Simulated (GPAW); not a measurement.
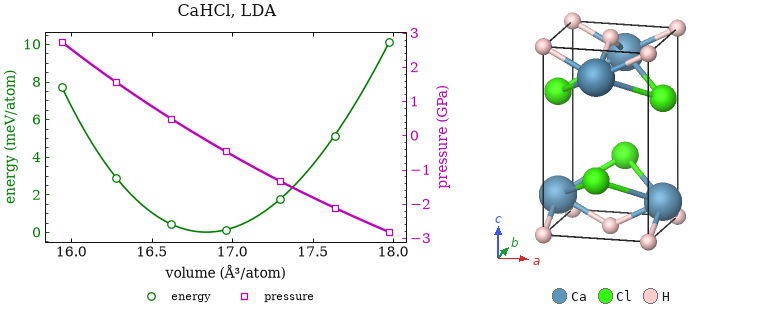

The picture above shows the energy and pressure against volume for CaHCl, space group P4/nmm (No. 129). The conventional cell is drawn beside the plot.

The given structure:
```cif
data_structure
_symmetry_space_group_name_H-M 'P 1'
_symmetry_Int_Tables_number 1
_cell_length_a 3.8510
_cell_length_b 3.8510
_cell_length_c 6.8610
_cell_angle_alpha 90.000
_cell_angle_beta 90.000
_cell_angle_gamma 90.000
_cell_volume 101.75
loop_
_atom_site_label
_atom_site_type_symbol
_atom_site_fract_x
_atom_site_fract_y
_atom_site_fract_z
_atom_site_occupancy
Ca1 Ca 0.50000 0.00000 0.85400 1
Ca2 Ca 0.00000 0.50000 0.14600 1
Cl1 Cl 0.50000 0.00000 0.30500 1
Cl2 Cl 0.00000 0.50000 0.69500 1
H1 H 0.50000 0.50000 0.00000 1
H2 H 0.00000 0.00000 0.00000 1
```

Calculation (GPAW 26.7.0): PAW DFT in plane waves, on a grid or in atomic orbitals, no spin polarisation; energies at scaled volumes of the given cell, shape and fractions fixed, counted from the fit's minimum, third-order Birch-Murnaghan fit. Level: LDA.

k mesh 6×6×3; occupations Fermi–Dirac; smearing width 0.05 eV; potentials GPAW PAW data sets (gpaw data 1.2.1); wave cutoff 600 eV; program settings basis pw.

### Give the fitted equation-of-state parameters.

A third-order Birch–Murnaghan fit gives V0 = 16.84 Å³/atom, B0 = 47.1 GPa and B′ = 4.0.

### How does the pressure vary with volume?

It falls from 2.73 GPa at volume 15.94 Å³/atom to −2.83 GPa at 17.98 Å³/atom, and changes sign near 16.79 Å³/atom.

Keep in mind: shape and atomic fractions are frozen while scaling, which makes layered, chain and framework solids too stiff.

Cost: the LDA equation of state behind this (6 atoms in its input) needed 4.4 min of wall time on one thread of Arm Neoverse V2. The host was shared with other jobs, which can slow a run.
